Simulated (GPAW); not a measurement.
# Cost against accuracy in the optics of ZnSe (Stilleite), part 2 of 2

How far do the settings move the optical read-outs of ZnSe (Stilleite)?

GPAW 26.7.0; DFT, LDA, plane-wave PAW (GPAW data sets), scalar-relativistic, RPA, optical limit.

So far. Step 6 (Scissors of 1.2 eV): ε∞ goes from 7.72 to 6.20, at about the same cost with the bands' step included (this step alone took 12 s, against 12 s).

## Step 7: Scissors of 1.6 eV (continued)

The Im ε has structure finer than the step of the table below, so its rows give means over 0.5 eV, whole bins alone (the curve runs from 0 to 14.0 eV). Peaks (eV: height): base run 3.22: 7.57, 3.85: 8.37, 5.22: 11.3, 7.44: 6.27; scissors of 1.6 eV 4.79: 7.57, 5.47: 8.38, 6.82: 11.3, 9.09: 6.34.

The runs together. Table of Im ε by photon energy; means over each step:

| photon energy (eV) | base run | scissors of 1.6 eV |
| --- | --- | --- |
| 0.5 | 0.199 | 0.0236 |
| 1.0 | 1.23 | 0.0522 |
| 1.5 | 0.934 | 0.0967 |
| 2.0 | 2.08 | 0.212 |
| 2.5 | 2.54 | 1.13 |
| 3.0 | 4.83 | 0.898 |
| 3.5 | 5.76 | 2.08 |
| 4.0 | 6.88 | 2.31 |
| 4.5 | 6.26 | 3.99 |
| 5.0 | 8.76 | 5.89 |
| 5.5 | 10.5 | 7.19 |
| 6.0 | 8.26 | 5.93 |
| 6.5 | 4.54 | 8.09 |
| 7.0 | 5.70 | 10.7 |
| 7.5 | 5.70 | 9.22 |
| 8.0 | 4.25 | 4.84 |
| 8.5 | 3.50 | 5.53 |
| 9.0 | 2.64 | 5.90 |
| 9.5 | 2.32 | 4.49 |
| 10.0 | 2.03 | 3.75 |
| 10.5 | 1.86 | 2.88 |
| 11.0 | 1.46 | 2.43 |
| 11.5 | 1.32 | 2.03 |
| 12.0 | 1.36 | 1.99 |
| 12.5 | 1.01 | 1.55 |
| 13.0 | 0.914 | 1.36 |
| 13.5 | 0.789 | 1.43 |

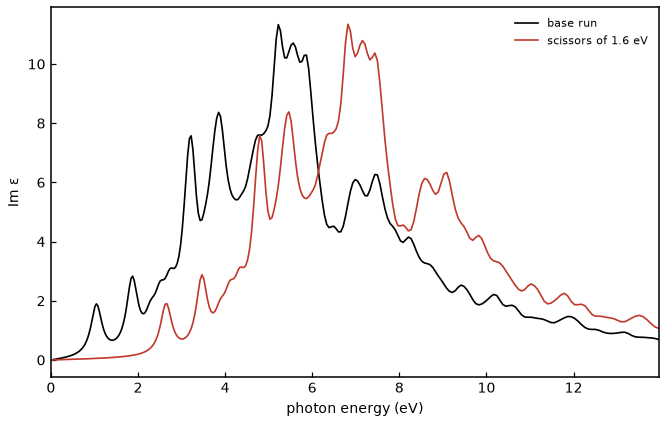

Im ε, plotted against photon energy.

ε∞ goes from 7.72 to 5.87, at about the same cost with the bands' step included (this step alone took 12 s, against 12 s).

## Step 8: Scissors of 2 eV

Contents of df.py:

```python
from gpaw.response.df import DielectricFunction

df = DielectricFunction('full.gpw', frequencies={'type': 'nonlinear', 'domega0': 0.03, 'omega2': 8},
                        ecut=50,
                        eta=0.15,
                        nbands=44,
                        eshift=2.0,
                        txt='df.txt')
for direction in ['x']:
    df.get_dielectric_function(xc='RPA', direction=direction, filename=f'df_{direction}.csv')
```

The run is started by

```sh
$ OMP_NUM_THREADS=1 python df.py
```

Numbers of over 12 decimals in the logs are rounded to 6 here.

Log:

```text
Using integrator: PointIntegrator
NonLinearFrequencyDescriptor(from 0.000 to 58.991 eV, 486 points)
Nonperiodic BCs:  [False False False]
Using integrator: PointIntegrator
NonLinearFrequencyDescriptor(from 0.000 to 58.991 eV, 486 points)
Nonperiodic BCs:  [False False False]

Calculating chi0 body with:
    Ground state adapter containing:
    Number of spins: 1
    Number of kpoints: 1331
    Number of irreducible kpoints: 56
    Number of completely occupied states: 9
    Number of partially occupied states: 9

    Linear response parametrization:
    q_c: [0.0, 0.0, 0.0]
[...]
Calculating chi0 optical extensions with:
    Ground state adapter containing:
    Number of spins: 1
    Number of kpoints: 1331
    Number of irreducible kpoints: 56
    Number of completely occupied states: 9
    Number of partially occupied states: 9

    Linear response parametrization:
    Number of frequency points: 486
    Planewave cutoff: 50.0
    Number of bands: 44
    Number of planewaves: 27
    Broadening (eta): 0.15
Integrating chi0 head and wings.

Symmetries of q_c:
    Direct symmetries (Uq -> q): 24
    Indirect symmetries (TUq -> q): 24
In total 48 allowed symmetries.

56 groups of equivalent kpoints. 95.792637% reduction.

Integral kind: spectral function wings
```

The job ended after 12 s (1 thread of Arm Neoverse V1, shared host; peak memory 0.23 GiB).

Numbers from this step:

| Property | Result |
| --- | --- |
| electronic dielectric constant ε∞, mean over x, y and z (by symmetry where fewer were run) | 5.580 |
| main peak of Im epsilon, first axis | 7.231 eV |

The Im ε has structure finer than the step of the table below, so its rows give means over 1 eV, whole bins alone (the curve runs from 0 to 14.0 eV). Peaks (eV: height): base run 3.2: 7.57, 3.8: 8.37, 5.2: 11.3, 7.4: 6.27; scissors of 2 eV 5.2: 7.59, 5.9: 8.38, 7.2: 11.3, 9.5: 6.35.

The runs together. The Im ε by photon energy; means over each step:

| photon energy (eV) | base run | scissors of 2 eV |
| --- | --- | --- |
| 1 | 0.865 | 0.0400 |
| 2 | 1.89 | 0.126 |
| 3 | 4.49 | 0.922 |
| 4 | 6.36 | 1.92 |
| 5 | 8.73 | 4.53 |
| 6 | 7.90 | 6.40 |
| 7 | 5.45 | 8.79 |
| 8 | 4.42 | 7.98 |
| 9 | 2.75 | 5.51 |
| 10 | 2.04 | 4.50 |
| 11 | 1.51 | 2.81 |
| 12 | 1.27 | 2.09 |
| 13 | 0.905 | 1.55 |

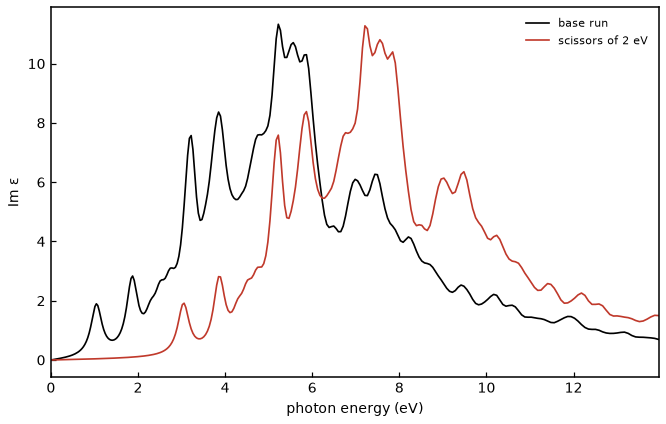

Im ε, plotted against photon energy.

ε∞ goes from 7.72 to 5.58, at about the same cost with the bands' step included (this step alone took 12 s, against 12 s).

## Step 9: Cost and result

Times include the step that made the bands; memory is that of the last step alone.

Times are for 1 thread of Arm Neoverse V1, shared host. Results by setting:

| no. | run | electronic dielectric constant ε∞, mean over x, y and z (by symmetry where fewer were run) | time | memory (GiB) |
| --- | --- | --- | --- | --- |
| 1 | dielectric function, RPA | 7.720 | 1.9 min | 0.23 |
| 2 | scissors of 0.4 eV | 7.088 | 1.9 min | 0.23 |
| 3 | scissors of 0.8 eV | 6.597 | 1.9 min | 0.23 |
| 4 | scissors of 1.2 eV | 6.200 | 1.9 min | 0.23 |
| 5 | scissors of 1.6 eV | 5.867 | 1.9 min | 0.23 |
| 6 | scissors of 2 eV | 5.580 | 1.9 min | 0.23 |

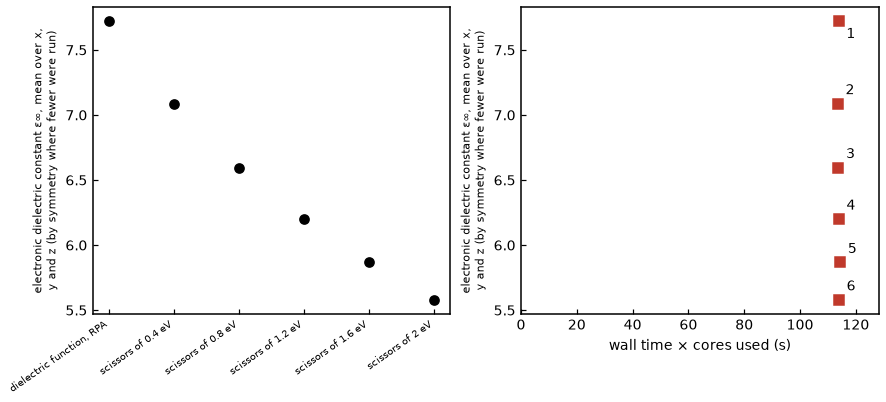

The series as plots; the last panel sets the first result against cost, with the runs numbered as in the table.

## Step 10: What came out

* electronic dielectric constant ε∞, mean over x, y and z (by symmetry where fewer were run) (RPA): 7.72

ε∞ moves most in “scissors of 2 eV” (-28 %), “scissors of 1.6 eV” (-24 %) and “scissors of 1.2 eV” (-20 %). On the mesh the gap is 1.04 eV and the least direct gap 1.04 eV. Across the runs of step 9 the electronic dielectric constant ε∞, mean over x, y and z (by symmetry where fewer were run) runs from 5.58 (scissors of 2 eV) to 7.72 (dielectric function, RPA). Excitons and phonon-assisted transitions are missing; LDA gaps are as a rule too small, which pulls the onset down and ε∞ up. In this version of GPAW the matrix elements of the optical limit are incomplete, which can lower ε − 1 by up to a tenth where first-row anions or d states rule, and shift it by more in d metals. In the base run the sum runs over mesh points 0.17 Å⁻¹ apart with no interpolation, so peaks are partly noise of the mesh; over so small a direct gap single mesh points weigh heavily, so ε∞, n and their changes from run to run can be far off.

[Machine, clock and banner lines and Python warnings are left out of the logs.]

[Logs are printed without paths, hosts, clocks, repeated set-up lines and the standing remarks that a program may print on its own settings, such as how far it seeks lower states.]

[Hosts, paths, dates, database ids (printed as entryN), source tags and the programs' standing remarks are cut or masked in the printed files.]
